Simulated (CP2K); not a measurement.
# PBE0/def2-SVPD run of CH6Ge (methyl germane)

Wanted: a single-point energy of CH6Ge (methyl germane). 

The results are computed with CP2K 2026.2.

5 further runs of the same task are left out: 5 that didn't finish.

**The experiment to reproduce.**

From NIST CCCBDB, for the gas: dipole moment 0.64 D.

The results are compared with them further down.

**1. The molecule**

The species is CH6Ge (8 atoms), meant as a singlet with charge 0. As SMILES, `[CH3][GeH3]`. The coordinates come from a PBE0-D4/def2-TZVP relaxation.

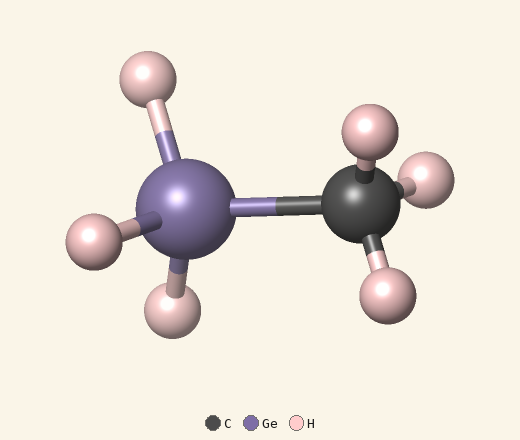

The structure, seen from a chosen angle (carbon dark grey, germanium purple, hydrogen pink).

**2. The energy at PBE0/def2-SVPD**

File molecule.xyz:

```xyz
8

C     -0.310900     0.190300    -0.971400
Ge     0.296900    -0.181900     0.846700
H     -1.380100     0.404200    -0.976500
H      0.218800     1.052200    -1.378400
H     -0.124600    -0.669400    -1.616000
H      0.030700     1.028200     1.760100
H      1.807100    -0.479600     0.857700
H     -0.445700    -1.401200     1.422100
```

File run.inp:

```
&GLOBAL
    PROJECT_NAME run
    RUN_TYPE ENERGY
    PRINT_LEVEL MEDIUM
&END GLOBAL

&FORCE_EVAL
    METHOD QUICKSTEP
    &DFT
        BASIS_SET_FILE_NAME ./def2_svpd.basis
        POTENTIAL_FILE_NAME POTENTIAL
        &QS
            METHOD GAPW
            EPS_DEFAULT 1.0E-10
        &END QS
        &MGRID
            CUTOFF 280
            REL_CUTOFF 50
            NGRIDS 4
        &END MGRID
        &POISSON
            PERIODIC NONE
            POISSON_SOLVER MULTIPOLE
        &END POISSON
        &SCF
            SCF_GUESS ATOMIC
            EPS_SCF 1.0E-06
            MAX_SCF 40
            &OT
                MINIMIZER CG
                PRECONDITIONER FULL_SINGLE_INVERSE
                LINESEARCH 3PNT
            &END OT
            &OUTER_SCF
                EPS_SCF 1.0E-06
                MAX_SCF 10
            &END OUTER_SCF
        &END SCF
        &XC
            &XC_FUNCTIONAL
                &HYB_GGA_XC_PBEH
                &END HYB_GGA_XC_PBEH
            &END XC_FUNCTIONAL
            ! exact exchange
            &HF
                FRACTION 0.25
                &SCREENING
                    EPS_SCHWARZ 1.0E-10
                &END SCREENING
                &MEMORY
                    MAX_MEMORY 1050
                &END MEMORY
            &END HF
        &END XC
        &PRINT
            &MOMENTS
                PERIODIC F
                REFERENCE COM
                MAX_MOMENT 1
            &END MOMENTS
            &MO_CUBES
                NLUMO 5
                NHOMO -1
                WRITE_CUBE F
            &END MO_CUBES
            &LOWDIN ON
            &END LOWDIN
            &HIRSHFELD OFF
            &END HIRSHFELD
        &END PRINT
    &END DFT
    ! structure
    &SUBSYS
        &CELL
            ABC 11.8 11.1 12
            PERIODIC NONE
        &END CELL
        &TOPOLOGY
            COORD_FILE_NAME molecule.xyz
            COORD_FILE_FORMAT XYZ
            &CENTER_COORDINATES
            &END CENTER_COORDINATES
        &END TOPOLOGY
        &KIND C
            BASIS_SET def2-SVPD
            POTENTIAL ALL
            LEBEDEV_GRID 194
            RADIAL_GRID 100
        &END KIND
        &KIND Ge
            BASIS_SET def2-SVPD
            POTENTIAL ALL
            LEBEDEV_GRID 194
            RADIAL_GRID 100
        &END KIND
        &KIND H
            BASIS_SET def2-SVPD
            POTENTIAL ALL
            LEBEDEV_GRID 194
            RADIAL_GRID 100
        &END KIND
    &END SUBSYS
&END FORCE_EVAL
```

The run is started by

```console
$ OMP_NUM_THREADS=1 cp2k.psmp -i run.inp -o run.out
```

Log:

```text
CP2K| version string:                                       CP2K version 2026.2
[...]
 GLOBAL| Method name                                                        CP2K
[...]
 GLOBAL| Run type                                                         ENERGY
[...]
 DFT| Spin restricted Kohn-Sham (RKS) calculation                            RKS
 DFT| Multiplicity                                                             1
[...]
 DFT| Charge                                                                   0
[...]
 FUNCTIONAL| HYB_GGA_XC_PBEH:
[...]
 QS| Method:                                                                GAPW
[...]
 QS| Density cutoff [a.u.]:                                                140.0
[...]
 QS| Relative density cutoff [a.u.]:                                        25.0
[...]
                             - Atoms:                                          8
[...]
                             - Spherical basis functions:                    106
[...]
 Number of electrons:                                                         44
[...]
     1 OT CG       0.64E-01    5.2     1.81231810     -1883.6468708823 -1.88E+03
[...]
    29 OT CG       0.31E-03    1.4     0.00000093     -2118.1063996159 -9.09E-13
  *** SCF run converged in    29 steps ***
[...]
  Overlap energy of the core charge distribution:               0.00001756866362
  Self energy of the core charge distribution:               -572.51089921754760
  Core Hamiltonian energy:                                  -1708.21164996904668
  Hartree energy:                                             125.64854906327537
  Exchange-correlation energy:                                -13.08370087510433
  Hartree-Fock Exchange energy:                               -21.17009358313134
[...]
                     Mulliken Population Analysis
 #  Atom  Element  Kind  Atomic population                           Net charge
       1     C        1          6.153930                             -0.153930
       2     Ge       2         32.042149                             -0.042149
       3     H        3          0.979102                              0.020898
       4     H        3          0.978974                              0.021026
       5     H        3          0.978724                              0.021276
       6     H        3          0.955832                              0.044168
       7     H        3          0.955541                              0.044459
       8     H        3          0.955748                              0.044252
 # Total charge                             44.000000                 -0.000000
[...]
  Dipole moment [Debye]
    X= -0.2188191E+00 Y=  0.1347245E+00 Z= -0.6588266E+00  Total=      0.7071669
[...]
 HOMO - LUMO gap [eV] :    9.349051
 ENERGY| Total FORCE_EVAL ( QS ) energy [hartree]          -2118.106399615945975
[...]
```

Run time: 16 min. Hardware: 1 thread of AMD EPYC 9R45 (Zen 5), shared host; peak memory 0.95 GiB.

**3. Results**

Level: PBE0/def2-SVPD.

| quantity | value |
| --- | --- |
| total energy | -2118.10640 Eh |
| dipole moment | 0.71 D |
| HOMO energy | -8.97 eV |
| LUMO energy | 0.38 eV |
| HOMO–LUMO gap | 9.35 eV |

What this shows: The measured dipole moment is 0.64 D (NIST CCCBDB); the computed value is 0.07 D (10 %) too high.
